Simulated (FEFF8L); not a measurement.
# EXAFS of BaBiO₃ at the Bi L₃ edge

BaBiO₃ (space group C2/m, No. 12), a = 10.646 Å, b = 6.145 Å, c = 6.191 Å and β = 125.4°. The EXAFS of one Bi site was computed with FEFF from the structure: scattering paths within 5 Å, amplitude factor 0.9. Left: the oscillations, weighted by k². Right: the size of their Fourier transform over k from 3 to 14.5 1/Å. Ticks at the foot mark the neighbours' distances.

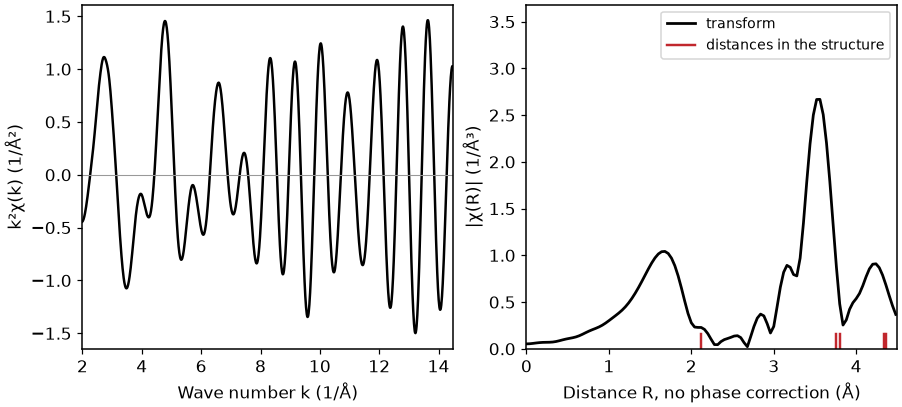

The transform's first clear peak stands at 1.66 Å, 0.45 Å short of the nearest shell (six O at 2.11 Å): without a phase correction peaks appear at too small a distance. Farther out follow six Ba at 3.75 Å, two Ba at 3.81 Å and two Bi at 4.34 Å. The crystal has two inequivalent Bi sites, over which a measurement averages. The highest peak lies at 3.54 Å. The curves are for 77 K; the thermal damping follows a Debye model with 300 K, an assumed value. One Debye temperature serves for all pairs, so stiff bonds are damped too much and soft ones too little.

Cost of the run (FEFF8L, EXAFS paths, BaBiO3, core hole full): 19 s of wall time on 1 thread of Arm Neoverse N1, shared host.
